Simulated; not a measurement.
# Cr_Al (0) in a 216-atom cell of AlP (F-43m)

How does the lattice of AlP (F-43m) respond to Cr_Al at charge 0, and which states lie at the filling edge? The model is a cell of 216 host atoms with 1 Al taken out and 1 Cr put in.

Method: plane-wave PAW DFT, PBE; relaxation and single points of a defect supercell.

### 1. The starting structure

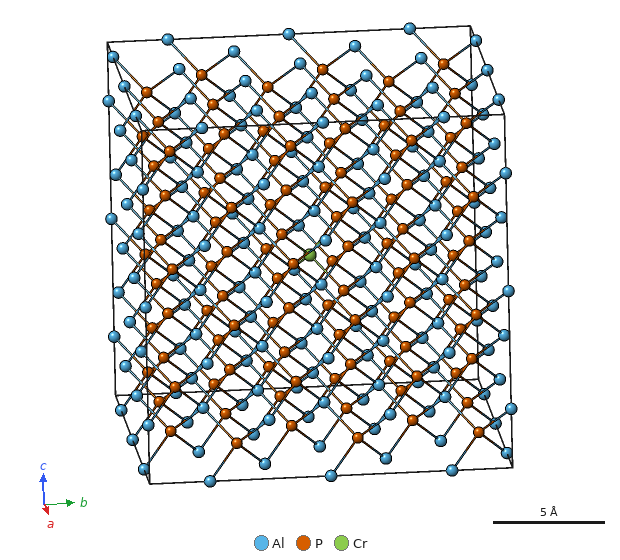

The cell as given, slightly off an axis (aluminium blue, phosphorus orange, chromium green). Some periodic images of atoms are drawn too.

The cell holds 216 atoms: 107 Al, 108 P and 1 Cr. Its edges and angles: a = 16.522 Å, b = 16.522 Å, c = 16.522 Å, α = 90.0°, β = 90.0°, γ = 90.0°. It derives from AlP (space group F-43m). Nearest the centre at fractional (0.500, 0.500, 0.667): Cr116 at 0.00 Å, P118 at 2.38 Å, P112 at 2.38 Å, P109 at 2.38 Å, P119 at 2.38 Å, Al107 at 3.89 Å, Al106 at 3.89 Å, Al113 at 3.89 Å.

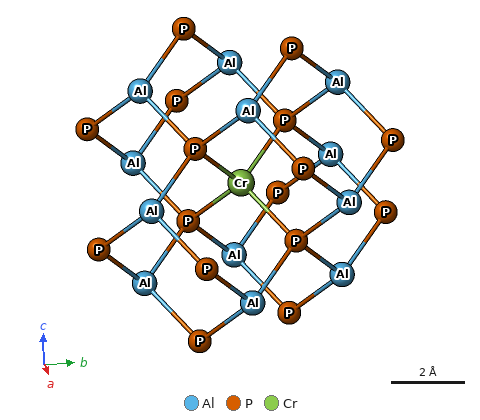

The atoms within 5 Å of the centre.

The host's dielectric constants go in as inputs: 8.12 for the electrons alone, 10.38 with the ions, from a response run on this crystal (DFPT, PBE) at that run's own cell.

The cell's shortest repeat is 16.5 Å.

Spin is on, and the cell's moment is fixed at 3 μB.

### 2. Relaxing the atoms, PBE

Each atom starts 0.05 Å or so off its site in a random direction: a symmetric start keeps its symmetry, and would miss off-centre moves and Jahn–Teller distortions. Forces are taken at the zone centre alone. The moment is locked at 3 μB to get this spin state; other moments, where tried, are runs of their own.

q0_M3.relax_smeared/input.yaml

```yaml
crystal:
  lattice:
    - [16.52167613, 0.0, 0.0]
    - [0.0, 0.0, -16.52167613]
    - [0.0, 16.52167613, 0.0]
  atoms:
    - { symbol: Al, position: [0.0, 0.0, 0.0] }
    - { symbol: Al, position: [0.0, 0.16666667, 0.16666667] }
[... 13 atom lines left out ...]
    - { symbol: P, position: [0.25, 0.25, 0.58333333] }
[... 22 atom lines left out ...]
    - { symbol: P, position: [0.25, 0.41666667, 0.41666667] }
    - { symbol: P, position: [0.25, 0.58333333, 0.58333333] }
[... 3 atom lines left out ...]
    - { symbol: Al, position: [0.16666667, 0.5, 0.66666667] }
[... 2 atom lines left out ...]
    - { symbol: P, position: [0.25, 0.41666667, 0.75] }
    - { symbol: P, position: [0.25, 0.58333333, 0.91666667] }
[... 22 atom lines left out ...]
    - { symbol: P, position: [0.25, 0.75, 0.75] }
[... 14 atom lines left out ...]
    - { symbol: P, position: [0.41666667, 0.25, 0.41666667] }
[... 1 atom line left out ...]
    - { symbol: P, position: [0.58333333, 0.25, 0.58333333] }
[... 3 atom lines left out ...]
    - { symbol: Al, position: [0.5, 0.16666667, 0.66666667] }
[... 1 atom line left out ...]
    - { symbol: P, position: [0.41666667, 0.25, 0.75] }
[... 1 atom line left out ...]
    - { symbol: P, position: [0.58333333, 0.25, 0.91666667] }
[... 3 atom lines left out ...]
    - { symbol: Al, position: [0.5, 0.5, 0.0] }
[... 5 atom lines left out ...]
    - { symbol: Al, position: [0.33333333, 0.5, 0.5] }
    - { symbol: Al, position: [0.5, 0.33333333, 0.5] }
    - { symbol: Al, position: [0.5, 0.5, 0.33333333] }
    - { symbol: P, position: [0.41666667, 0.41666667, 0.58333333] }
    - { symbol: P, position: [0.41666667, 0.58333333, 0.41666667] }
    - { symbol: P, position: [0.58333333, 0.41666667, 0.41666667] }
    - { symbol: P, position: [0.58333333, 0.58333333, 0.58333333] }
    - { symbol: Al, position: [0.33333333, 0.33333333, 0.66666667] }
    - { symbol: Al, position: [0.33333333, 0.5, 0.83333333] }
    - { symbol: Al, position: [0.5, 0.33333333, 0.83333333] }
    - { symbol: Cr, position: [0.5, 0.5, 0.66666667], spin: 3.0 }
    - { symbol: P, position: [0.41666667, 0.41666667, 0.91666667] }
    - { symbol: P, position: [0.41666667, 0.58333333, 0.75] }
    - { symbol: P, position: [0.58333333, 0.41666667, 0.75] }
    - { symbol: P, position: [0.58333333, 0.58333333, 0.91666667] }
[... 10 atom lines left out ...]
    - { symbol: Al, position: [0.5, 0.66666667, 0.5] }
[... 1 atom line left out ...]
    - { symbol: P, position: [0.41666667, 0.75, 0.58333333] }
[... 1 atom line left out ...]
    - { symbol: P, position: [0.58333333, 0.75, 0.41666667] }
[... 1 atom line left out ...]
    - { symbol: Al, position: [0.33333333, 0.66666667, 0.66666667] }
[... 1 atom line left out ...]
    - { symbol: Al, position: [0.5, 0.66666667, 0.83333333] }
    - { symbol: Al, position: [0.5, 0.83333333, 0.66666667] }
    - { symbol: P, position: [0.41666667, 0.75, 0.91666667] }
[... 1 atom line left out ...]
    - { symbol: P, position: [0.58333333, 0.75, 0.75] }
[... 22 atom lines left out ...]
    - { symbol: P, position: [0.75, 0.25, 0.75] }
[... 11 atom lines left out ...]
    - { symbol: Al, position: [0.66666667, 0.5, 0.5] }
[... 2 atom lines left out ...]
    - { symbol: P, position: [0.75, 0.41666667, 0.58333333] }
    - { symbol: P, position: [0.75, 0.58333333, 0.41666667] }
[... 2 atom lines left out ...]
    - { symbol: Al, position: [0.66666667, 0.33333333, 0.66666667] }
    - { symbol: Al, position: [0.66666667, 0.5, 0.83333333] }
[... 1 atom line left out ...]
    - { symbol: Al, position: [0.83333333, 0.5, 0.66666667] }
[... 1 atom line left out ...]
    - { symbol: P, position: [0.75, 0.58333333, 0.75] }
[... 18 atom lines left out ...]
    - { symbol: Al, position: [0.66666667, 0.66666667, 0.66666667] }
[... 6 atom lines left out ...]
    - { symbol: P, position: [0.91666667, 0.91666667, 0.91666667] }
  host:
    repeats: [3, 3, 3]
    atoms:
      - { symbol: Al, position: [0.0, 0.0, 0.0] }
      - { symbol: Al, position: [0.0, 0.5, 0.5] }
      # ... 6 more atoms of the perfect host
basis:
  ecutwfc: 420
  xc_grid: 2
hamiltonian:
  xc: pbe
kpoints:
  mp_grid: { grid: [1, 1, 1] }
magnetization:
  spin_polarized: true
  initial_magnetization: 3
  spin_locking: { lock_magnetization: hard }
scf:
  occupations: { method: fermi_dirac, width: 0.01 }
  max_iter: 80
output:
  forces: true
  charged_corrections:
    epsilon: 8.12
    static_epsilon: 10.38
    defect_position: [0.5, 0.5, 0.666667]
relax:
  f_tol: 0.01
  max_steps: 80
  random_displacement: { amplitude: 0.05, seed: 7 }
checkpoint:
  write: "../q0_M3.relax_smeared.run"
  compress: false
  write_wavefunctions: true
  write_every: 100000
```

The run is started by

```bash
$ dft run input.yaml --threads 4 --pin off --max-ram 18841MiB --backend cpu --events-out ev --progress --plain --runs-dir out
```

Numbers of over 12 decimals in the logs are rounded to 6 here.

Log:

```text
[... repeated set-up lines and file paths are left out, and long positions are rounded to six places ...]
Engine: dft, aarch64-unknown-linux-gnu
Pseudopotentials: kind: paw
Pseudopotential: Al, paw, valence charge 3, recommended cutoff 420 eV (normal), Al.paw
Pseudopotential: P, paw, valence charge 5, recommended cutoff 420 eV (normal), P.paw
Pseudopotential: Cr, paw, valence charge 14, recommended cutoff 420 eV (normal), Cr.paw
Functional definition: PBE
  parameter kappa = 0.804
  parameter beta = 0.066725
  exchange = pbe_x(kappa = kappa, mu = beta*pi^2/3)
  correlation = pbe_c(beta = beta)
Crystal: 216 atoms, lattice volume = 4509.852 Å³
Basis set: ecut = 420 eV, 88327 PW (Γ), exchange–correlation on 240×240×240 points (8 copies of the dense FFT grid, shifted against one another)
Bands: 655, of which v1, the nominal top of the filled ones, is band 438 counted from 1 (437 counted from 0)
Symmetry: 1 space group operations
k-points: 1
Non-local potential: Al, projectors of the file, l = 0: 2, l = 1: 2, l = 2: 1
Non-local potential: P, projectors of the file, l = 0: 2, l = 1: 2, l = 2: 2
Non-local potential: Cr, projectors of the file, l = 0: 3, l = 1: 2, l = 2: 3, l = 3: 1
PAW form: soft (Blöchl's): semilocal exchange-correlation on the pseudo side does not see the compensation charge
PAW one-centre angular grid: Al, 110 points (default); XC on 64 Gauss nodes
PAW one-centre angular grid: P, 110 points (default); XC on 64 Gauss nodes
PAW one-centre angular grid: Cr, 590 points (default); XC on 64 Gauss nodes
Initial density: superposition of atomic densities (chi_scale 0.1, normalization cell)
Starting moments: Σ|m| = 3 μB on 1 of 216 sites
Initial wavefunctions: pseudopotential atomic-orbital guess
Functional: x = pbe(κ = 0.804, μ = 0.219515), c = pbe(β = 0.066725)
SCF iter   1: F=—  HF=-142674.297566 eV  |F-HF|=—  |Δ(HF+E_count)|=         —  Δρ=3.39e-2 (↑3.39e-2 ↓2.37e-2)  dr2=2.05e2  dr2_m=4.73e0  M=3.000 μB ∫|m|=3.190 μB  β_m=0.30  ethr=3.10e-3  ⟨swp⟩=9.0  Hψ=7298  notcnv=0  defer=166
preconditioner: auto → Kerker (q_TF=auto, 2.076 Å⁻¹)  [metal: Δε(μ)=0.006 eV  Ē_g=8.651 eV  σ=0.010 eV  W_gap=0.14  n_scr=690 (ndim 8)  ℏωp=16.3 eV  f_vac=0.000  D(μ)=97.91/eV (n_scr^D=618)]
spin=Collinear: Kerker preconditioning applied to the charge; magnetization (m = ρ↑ − ρ↓) channel mixes plain (no charge-response kernel on spin).
SCF iter   2: F=—  HF=-142655.803696 eV  |F-HF|=—  |Δ(HF+E_count)|=    1.85e1  Δρ=2.28e-2 (↑2.28e-2 ↓2.26e-2)  dr2=1.31e2  dr2_m=4.09e-2  M=3.000 μB ∫|m|=3.426 μB  β_m=0.34  ethr=3.10e-3  ⟨swp⟩=4.0  Hψ=2803  notcnv=0  defer=419
SCF iter   3: F=—  HF=-142652.505351 eV  |F-HF|=—  |Δ(HF+E_count)|=    3.30e0  Δρ=3.36e-2 (↑3.36e-2 ↓1.48e-2)  dr2=1.79e2  dr2_m=5.55e0  M=3.000 μB ∫|m|=3.156 μB  β_m=0.16  ethr=3.10e-3  ⟨swp⟩=4.0  Hψ=2421  notcnv=0  defer=417
SCF iter   4: F=—  HF=-142635.707932 eV  |F-HF|=—  |Δ(HF+E_count)|=    1.68e1  Δρ=9.58e-3 (↑8.59e-3 ↓9.58e-3)  dr2=1.90e1  dr2_m=1.45e-1  M=3.000 μB ∫|m|=3.297 μB  β_m=0.26  ethr=3.10e-3  ⟨swp⟩=5.5  Hψ=3637  notcnv=0  defer=424
SCF iter   5: F=—  HF=-142633.425222 eV  |F-HF|=—  |Δ(HF+E_count)|=    2.28e0  Δρ=5.41e-3 (↑5.41e-3 ↓4.74e-3)  dr2=1.81e0  dr2_m=6.05e-1  M=3.000 μB ∫|m|=3.426 μB  β_m=0.61  ethr=2.17e-3  ⟨swp⟩=4.0  Hψ=1904  notcnv=0  defer=419
SCF iter   6: F=—  HF=-142634.166880 eV  |F-HF|=—  |Δ(HF+E_count)|=   7.42e-1  Δρ=4.40e-3 (↑4.40e-3 ↓1.07e-3)  dr2=2.00e0  dr2_m=1.28e-1  M=3.000 μB ∫|m|=3.676 μB  β_m=0.60  ethr=2.07e-4  ⟨swp⟩=4.5  Hψ=2471  notcnv=0  defer=417
SCF iter   7: F=—  HF=-142634.101468 eV  |F-HF|=—  |Δ(HF+E_count)|=   6.54e-2  Δρ=1.31e-3 (↑1.31e-3 ↓5.16e-4)  dr2=1.66e-1  dr2_m=2.45e-2  M=3.000 μB ∫|m|=3.694 μB  β_m=0.71  ethr=2.07e-4  ⟨swp⟩=3.5  Hψ=1799  notcnv=0  defer=417
SCF iter   8: F=—  HF=-142634.115914 eV  |F-HF|=—  |Δ(HF+E_count)|=   1.44e-2  Δρ=7.58e-4 (↑4.83e-4 ↓7.58e-4)  dr2=4.12e-2  dr2_m=7.42e-3  M=3.000 μB ∫|m|=3.689 μB  β_m=0.86  ethr=1.90e-5  ⟨swp⟩=4.0  Hψ=2421  notcnv=0  defer=417
SCF iter   9: F=—  HF=-142634.121650 eV  |F-HF|=—  |Δ(HF+E_count)|=   5.74e-3  Δρ=6.17e-4 (↑2.54e-4 ↓6.17e-4)  dr2=2.74e-2  dr2_m=3.93e-3  M=3.000 μB ∫|m|=3.702 μB  β_m=0.88  ethr=4.71e-6  ⟨swp⟩=4.0  Hψ=1800  notcnv=0  defer=417
SCF iter  10: F=—  HF=-142634.121142 eV  |F-HF|=—  |Δ(HF+E_count)|=   5.08e-4  Δρ=3.94e-4 (↑1.94e-4 ↓3.94e-4)  dr2=7.01e-3  dr2_m=2.58e-3  M=3.000 μB ∫|m|=3.718 μB  β_m=0.94  ethr=3.13e-6  ⟨swp⟩=3.0  Hψ=1784  notcnv=0  defer=417
SCF iter  11: F=—  HF=-142634.121992 eV  |F-HF|=—  |Δ(HF+E_count)|=   8.50e-4  Δρ=2.05e-4 (↑2.05e-4 ↓6.49e-5)  dr2=2.97e-3  dr2_m=7.03e-4  M=3.000 μB ∫|m|=3.750 μB  β_m=0.96  ethr=8.02e-7  ⟨swp⟩=3.0  Hψ=1789  notcnv=0  defer=417
SCF iter  12: F=—  HF=-142634.121975 eV  |F-HF|=—  |Δ(HF+E_count)|=   1.78e-5  Δρ=6.62e-5 (↑6.62e-5 ↓2.90e-5)  dr2=5.04e-4  dr2_m=2.72e-5  M=3.000 μB ∫|m|=3.759 μB  β_m=0.86  ethr=3.39e-7  ⟨swp⟩=3.5  Hψ=1792  notcnv=0  defer=417
SCF iter  13: F=—  HF=-142634.122089 eV  |F-HF|=—  |Δ(HF+E_count)|=   1.15e-4  Δρ=2.08e-5 (↑2.08e-5 ↓8.05e-6)  dr2=3.47e-5  dr2_m=3.14e-6  M=3.000 μB ∫|m|=3.761 μB  β_m=0.85  ethr=5.76e-8  ⟨swp⟩=2.0  Hψ=1989  notcnv=0  defer=417
SCF iter  14: F=—  HF=-142634.122095 eV  |F-HF|=—  |Δ(HF+E_count)|=   5.65e-6  Δρ=7.10e-6 (↑7.10e-6 ↓2.49e-6)  dr2=3.87e-6  dr2_m=4.89e-7  M=3.000 μB ∫|m|=3.761 μB  β_m=0.81  ethr=3.97e-9  ⟨swp⟩=2.5  Hψ=1776  notcnv=0  defer=417
SCF iter  15: F=-142634.122095 eV  HF=-142634.122095 eV  |F-HF|=2.17e-8  |Δ(HF+E_count)|=   2.27e-7  Δρ=2.93e-6 (↑2.93e-6 ↓1.21e-6)  dr2=3.84e-7  dr2_m=1.13e-7  M=3.000 μB ∫|m|=3.761 μB  ethr=2.86e-10  ⟨swp⟩=4.0  Hψ=3269  notcnv=0
SCF 1 converged in 15 iterations: F = -142634.122095 eV  dr2 = 3.84e-7
  greatest PAW one-centre occupation: 1.000 electrons in one spin orbital (limit 2), on the Cr atom at site 115 (counted from 0), in its partial waves of l = 0
relax step   1: F+E_penalty+E_count = -142634.12209515 eV  Δ(F+E_penalty+E_count) = +0.000e0 eV  max|allowed force component| = 9.899e-1 eV/Å  Δτ_max = 0.0000 Å  (15 SCF iters, dr2 threshold 2.50e-6 eV, accepted)
[... the SCF cycles and remarks between the steps are left out from here to the last step ...]
relax step   2: F+E_penalty+E_count = -142636.73643572 eV  Δ(F+E_penalty+E_count) = -2.614e0 eV  max|allowed force component| = 3.452e-1 eV/Å  Δτ_max = 0.0879 Å  (7 SCF iters, dr2 threshold 6.12e-5 eV, accepted)
relax step   3: F+E_penalty+E_count = -142636.86503618 eV  Δ(F+E_penalty+E_count) = -1.286e-1 eV  max|allowed force component| = 5.925e-1 eV/Å  Δτ_max = 0.2000 Å  (7 SCF iters, dr2 threshold 7.45e-6 eV, accepted)
relax step   4: F+E_penalty+E_count = -142637.02451494 eV  Δ(F+E_penalty+E_count) = -1.595e-1 eV  max|allowed force component| = 6.075e-2 eV/Å  Δτ_max = 0.1687 Å  (6 SCF iters, dr2 threshold 4.27e-5 eV, accepted)
relax step   5: F+E_penalty+E_count = -142637.02936704 eV  Δ(F+E_penalty+E_count) = -4.852e-3 eV  max|allowed force component| = 2.592e-2 eV/Å  Δτ_max = 0.0150 Å  (7 SCF iters, dr2 threshold 2.31e-7 eV, accepted)
SCF iter   1: F=—  HF=-142637.029627 eV  |F-HF|=—  |Δ(HF+E_count)|=         —  Δρ=4.74e-5 (↑4.74e-5 ↓4.68e-5)  dr2=4.73e-4  dr2_m=2.28e-5  M=3.000 μB ∫|m|=3.725 μB  β_m=0.30  ethr=3.51e-7  ⟨swp⟩=5.0  Hψ=3469  notcnv=0  defer=417
SCF iter   2: F=—  HF=-142637.029616 eV  |F-HF|=—  |Δ(HF+E_count)|=   1.10e-5  Δρ=5.69e-5 (↑5.69e-5 ↓2.63e-5)  dr2=2.30e-4  dr2_m=2.83e-5  M=3.000 μB ∫|m|=3.722 μB  β_m=0.32  ethr=5.41e-8  ⟨swp⟩=2.5  Hψ=2345  notcnv=0  defer=417
SCF iter   3: F=—  HF=-142637.029606 eV  |F-HF|=—  |Δ(HF+E_count)|=   1.01e-5  Δρ=2.85e-5 (↑2.77e-5 ↓2.85e-5)  dr2=1.68e-4  dr2_m=6.39e-6  M=3.000 μB ∫|m|=3.724 μB  β_m=0.33  ethr=2.63e-8  ⟨swp⟩=2.0  Hψ=1775  notcnv=0  defer=417
SCF iter   4: F=—  HF=-142637.029598 eV  |F-HF|=—  |Δ(HF+E_count)|=   7.70e-6  Δρ=6.58e-6 (↑6.58e-6 ↓4.63e-6)  dr2=5.97e-6  dr2_m=5.11e-7  M=3.000 μB ∫|m|=3.722 μB  β_m=0.55  ethr=1.91e-8  ⟨swp⟩=2.5  Hψ=1769  notcnv=0  defer=417
SCF iter   5: F=—  HF=-142637.029757 eV  |F-HF|=—  |Δ(HF+E_count)|=   1.59e-4  Δρ=1.87e-6 (↑1.87e-6 ↓1.64e-6)  dr2=1.94e-7  dr2_m=8.10e-8  M=3.000 μB ∫|m|=3.722 μB  β_m=0.75  ethr=6.83e-10  ⟨swp⟩=3.0  Hψ=1798  notcnv=0  defer=417
iter 6 did not close the SCF: its close was put off for a magnetic moment that had not settled (scf_convergence_deferred on its scf_iter line)
SCF iter   6: F=-142637.029758 eV  HF=-142637.029758 eV  |F-HF|=1.50e-8  |Δ(HF+E_count)|=   1.60e-7  Δρ=1.15e-6 (↑1.15e-6 ↓4.34e-7)  dr2=5.96e-8  dr2_m=2.02e-8  M=3.000 μB ∫|m|=3.722 μB  β_m=0.88  ethr=1.14e-11  ⟨swp⟩=4.5  Hψ=3544  notcnv=0
SCF iter   7: F=-142637.029758 eV  HF=-142637.029758 eV  |F-HF|=7.95e-9  |Δ(HF+E_count)|=   3.31e-8  Δρ=2.73e-7 (↑2.73e-7 ↓1.20e-7)  dr2=1.08e-8  dr2_m=8.92e-10  M=3.000 μB ∫|m|=3.722 μB  ethr=6.81e-12  ⟨swp⟩=2.0  Hψ=3340  notcnv=0
SCF 6 converged in 7 iterations: F = -142637.029758 eV  dr2 = 1.08e-8
relax step   6: F+E_penalty+E_count = -142637.02975764 eV  Δ(F+E_penalty+E_count) = -3.906e-4 eV  max|allowed force component| = 6.667e-3 eV/Å  Δτ_max = 0.0038 Å  (7 SCF iters, accepted)
NSCF: frozen V_eff on 1 k-points
the band table was solved once a step of the walk had ended and its energy, with any forces and stress, was formed, with the checks that follow a solve (5986 applications of the Hamiltonian). They found nothing against the state; [...]
SCF converged after 7 iterations
Stability checked in part: among states of this total moment the steps that led to this state did not find it unstable. No probe was made; neither looks for a lower state of another moment (fixed_total_moment; see scf.lower_state_search)
Magnetization: 3.0000 μB (439.0000 up, 436.0000 down)
Absolute magnetization: 3.7270 μB (∫|ρ↑−ρ↓|, with the PAW one-centre terms)
Spin contamination: 0.1527 ħ² per cell (⟨S²⟩ above its minimum at these occupations)
Per-site moments (μB) at R_I (Å): [(-7.388310867984821e-6, 0.983542), (-7.98731873388818e-6, 0.983377), (-7.89635883735584e-6, 0.983523), [... 213 left out ...]
Free energy (F): -142637.029758 eV
Harris-Foulkes:  -142637.029758 eV  (|F-HF|=7.95e-9)
Internal energy: -142637.029756 eV  (E = F + TS)
E sigma→0 (E₀):  -142637.029757 eV
Entropy (-TS):   -0.000001 eV (-0.000 meV/atom)
Fermi energy:    5.785561 (↑ 5.785561, ↓ 5.617290) eV
--- Per-component energies (eV) ---
  E_band       = 46.804386
  E_kinetic    = 10377.929093
  E_local      = -12280.366681  (includes V_loc(G=0)·N_el)
  E_nonlocal   = 4869.919736
  E_hartree    = 4186.795331
  E_xc         = -11034.343656
  E_vxc        = -9834.290765  (∫ρ·V_xc dr)
  E_paw        = -112708.619961  (= ΣΔE_a)
  E_vpaw       = -1459.979961  (= ΣTr[D̂ρ^β])
  E_aug_tail   = 0.000480  (compensation charges beyond the density's cutoff)
  E_ewald      = -26048.344098
  E_smearing   = -0.000001  (= −TS)
  E_closure    = -0.000000  (closes the sum)
  Σ components = -142637.029758   (vs F -142637.029758, Δ=0.00e0)
--- Forces (eV/Å), atoms counted from 1 ---
  atom   1  Al    -0.00071742    -0.00055608    -0.00047873
  atom   2  Al     0.00023875     0.00032505    -0.00054912
  [... 104 atoms left out ...]
  atom 107  Al    -0.00006968    -0.00015264     0.00026907
  [... 1 atom left out ...]
  atom 109  P      0.00049437     0.00026431    -0.00169929
  [... 2 atoms left out ...]
  atom 112  P      0.00038535     0.00304063     0.00408589
  [... 3 atoms left out ...]
  atom 116  Cr     0.00070334     0.00175452     0.00142169
  [... 1 atom left out ...]
  atom 118  P     -0.00187153    -0.00068798    -0.00089500
  atom 119  P     -0.00061652    -0.00666649    -0.00280215
  [... 11 atoms left out ...]
  atom 131  Al    -0.00157219     0.00090243    -0.00013422
  [... 46 atoms left out ...]
  atom 178  Al     0.00066843    -0.00036959    -0.00123954
  [... 6 atoms left out ...]
  atom 185  Al     0.00131261     0.00014267    -0.00002494
  [... 23 atoms left out ...]
  atom 209  Al     0.00048507     0.00067531    -0.00176471
  [... 7 atoms left out ...]
  max |Σ_I F_I| component: 6.91e-6 eV/Å
--- Band table (eV) ---
  k-point 0 ↑: bands = ["-67.1380", "-38.5988", "-38.4712", "-38.4387", [... 647 left out ...] "9.9580", "9.9592", "9.9707", "10.0790"]
  k-point 0 ↓: bands = ["-64.3397", "-36.0227", "-35.6318", "-35.5920", [... 647 left out ...] "9.9969", "9.9995", "10.0227", "10.0802"]
--- Relaxed structure (6 steps of the walk, 6 accepted, 0 SCFs on fresh bases) ---
  F+E_penalty+E_count = -142637.02975764 eV   max|allowed force component| = 6.667e-3 eV/Å
  atoms:
    - { symbol: Al, position: [-2.483484466134945e-5, -8.153071212895711e-5, 6.604811738972084e-5] }
    - { symbol: Al, position: [0.000102, 0.166509, 0.166774] }
    [... 104 atoms left out ...]
    - { symbol: Al, position: [0.500939, 0.334954, 0.500629] }
    [... 1 atom left out ...]
    - { symbol: P, position: [0.419715, 0.419273, 0.586116] }
    [... 2 atoms left out ...]
    - { symbol: P, position: [0.586030, 0.580048, 0.580412] }
    [... 3 atoms left out ...]
    - { symbol: Cr, position: [0.500239, 0.505454, 0.666660] }
    [... 1 atom left out ...]
    - { symbol: P, position: [0.414322, 0.579738, 0.752978] }
    - { symbol: P, position: [0.580380, 0.419256, 0.747611] }
    [... 11 atoms left out ...]
    - { symbol: Al, position: [0.500936, 0.665497, 0.499968] }
    [... 46 atoms left out ...]
    - { symbol: Al, position: [0.669484, 0.499491, 0.497236] }
    [... 6 atoms left out ...]
    - { symbol: Al, position: [0.665920, 0.335110, 0.666011] }
    [... 23 atoms left out ...]
    - { symbol: Al, position: [0.666578, 0.665303, 0.665871] }
    [... 7 atoms left out ...]
```

The job ended after 21 min (4 threads of Arm Neoverse V1, shared host; peak memory 14 GiB; 84 min of CPU time).

[end of part 1 of 2]

[Logs are printed without paths, hosts, clocks, repeated set-up lines and the standing remarks that a program may print on its own settings, such as how far it seeks lower states.]

[Hosts, paths, dates, database ids (printed as entryN), source tags and the programs' standing remarks are cut or masked in the printed files.]

[A defect's name tells the site on which it was built; relaxed atoms can leave that site.]

[For some hosts the program warned that the k-mesh of the response run may be too coarse for force constants and the static dielectric constant; such warnings are not shown here.]
